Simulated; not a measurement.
# Run report: V, atomic calculation

System: atomic vanadium (V) in the configuration [Ar] 3d3 4s2 (open shells shared over both j by 2j + 1).
Method: Dirac Kohn-Sham, PBE, spin-unpolarised, spherical densities, finite nucleus (the in-house radial solver).

### Input
```
Z 23
configuration [Ar] 3d3 4s2 4p0 5s0 4d0 4f0
relativity Dirac
functional pbe,pbe
spin unpolarised
j_filling average
nucleus finite rms 3.6002 fm
c 137.035999084
```

Energies in input and log are in hartree, lengths in bohr (the nuclear radius in fm).

Hardware: 1 CPU thread, shared host.

Launched within a batch (the task file carries these settings):
```bash
python <driver script> task.json out
```

### Log
```
1s1/2   1   2.0000        -197.11179054
2s1/2   1   2.0000         -22.14130023
2p1/2   1   2.0000         -18.65988402
2p3/2   1   4.0000         -18.39898784
3s1/2   1   2.0000          -2.58062630
3p1/2   1   2.0000          -1.63860829
3p3/2   1   4.0000          -1.60804410
3d3/2   1   1.2000          -0.19127302
3d5/2   1   1.8000          -0.18886110
4s1/2   1   2.0000          -0.17278754
4p1/2   1   0.0000          -0.05382229
4p3/2   1   0.0000          -0.05268309
5s1/2   1   0.0000          -0.00267950
4d3/2   1   0.0000           0.00018947
4d5/2   1   0.0000           0.00018947
4f5/2   1   0.0000           0.00028218
4f7/2   1   0.0000           0.00028218
Etot -949.0145023597104
Ekin 959.2016590304861
Encl -2260.2388888862906
Eh 397.1573245016094
Exc -45.13459700551523
err 9.351328528241885e-10
it 14
```

### Slater integrals of the outer shells (hartree)

```tsv
integral	value
F0(4s1/2,4s1/2)	0.2699
F0(4s1/2,3d5/2)	0.3376
G2(4s1/2,3d5/2)	0.0528
F0(4s1/2,3d3/2)	0.3378
G2(4s1/2,3d3/2)	0.0524
F0(4s1/2,3p3/2)	0.3507
G1(4s1/2,3p3/2)	0.0194
F0(4s1/2,4p1/2)	0.2223
```

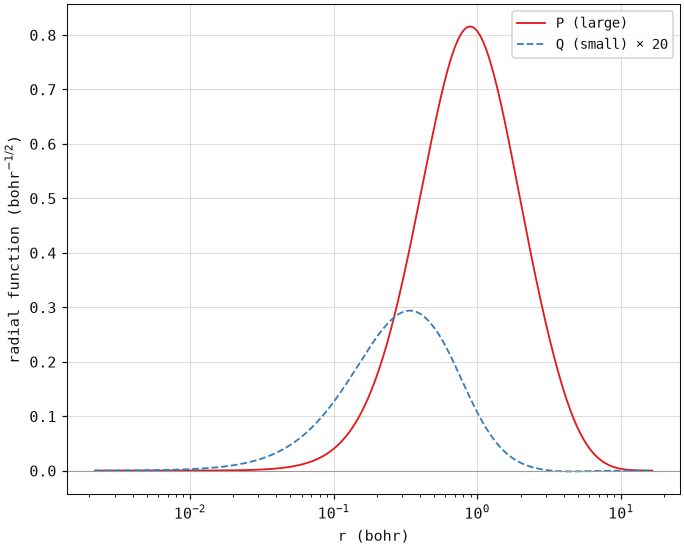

*The large and small radial components of the 3d3/2 spinor.*

The spinor has κ = 2: the large component has l = 2 and 0 radial nodes, the small one has l = 1. The small component carries 0.012 % of the norm; ⟨r⟩ = 1.45 bohr and the eigenvalue is −5.20 eV.

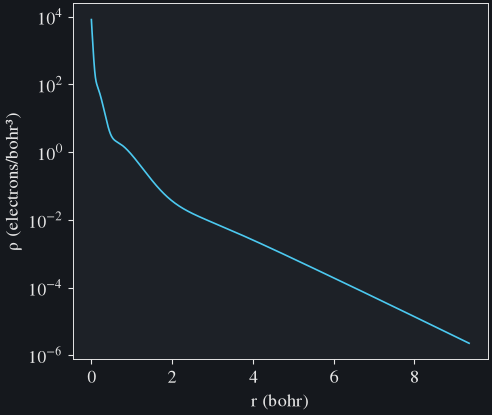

*The electron density ρ(r) on a logarithmic scale.*

The density falls from 8100 electrons/bohr³ at the inner end (r = 0.0022 bohr) to 0.001 at r = 4.73 bohr, a common measure of the size of an atom or ion. The highest occupied orbital, 4s (⟨r⟩ = 3.35 bohr, −4.70 eV), is also the most diffuse and sets the fall-off far out: over the last part drawn ln ρ falls by 1.3 per bohr, against 2√(−2ε) = 1.2 for the pure exponential. The steps in the slope mark the shells; the radial density has its minima at 0.10 and 0.53 bohr.

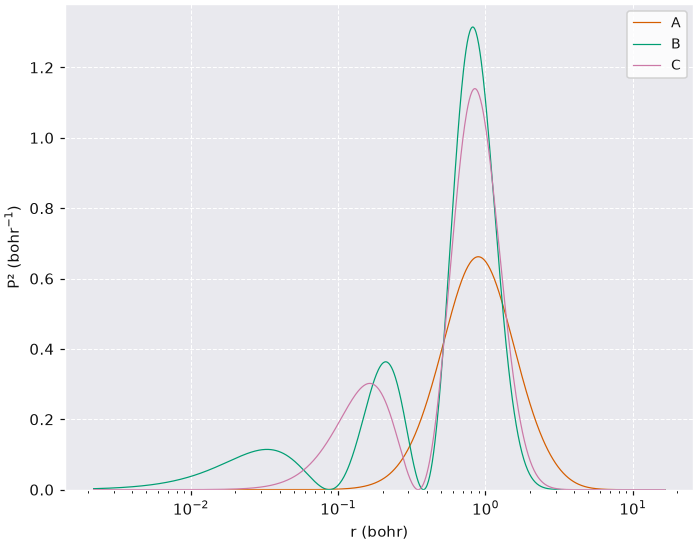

*The radial probability densities P² (large components) of 3p3/2, 3d5/2 and 3s.*

A is 3d5/2; B is 3s; C is 3p3/2. 3s: outer maximum at 0.820 bohr, ⟨r⟩ = 0.948 bohr, 2 nodes, eigenvalue −70.2 eV; 3p3/2: outer maximum at 0.847 bohr, ⟨r⟩ = 1.02 bohr, 1 node, eigenvalue −43.8 eV; 3d5/2: outer maximum at 0.894 bohr, ⟨r⟩ = 1.45 bohr, 0 nodes, eigenvalue −5.14 eV.

### Key numbers

```tsv
quantity	value
outcome	converged
total energy	−949.014502 hartree
kinetic energy	959.201659 hartree
electron–nucleus energy	−2260.2389 hartree
Hartree energy	397.157325 hartree
exchange–correlation energy	−45.134597 hartree
radius at density 0.001 e/bohr³	4.73 bohr
SCF iterations	14
```

The run behind this took 0.14 s of wall time on one thread (processor not recorded).
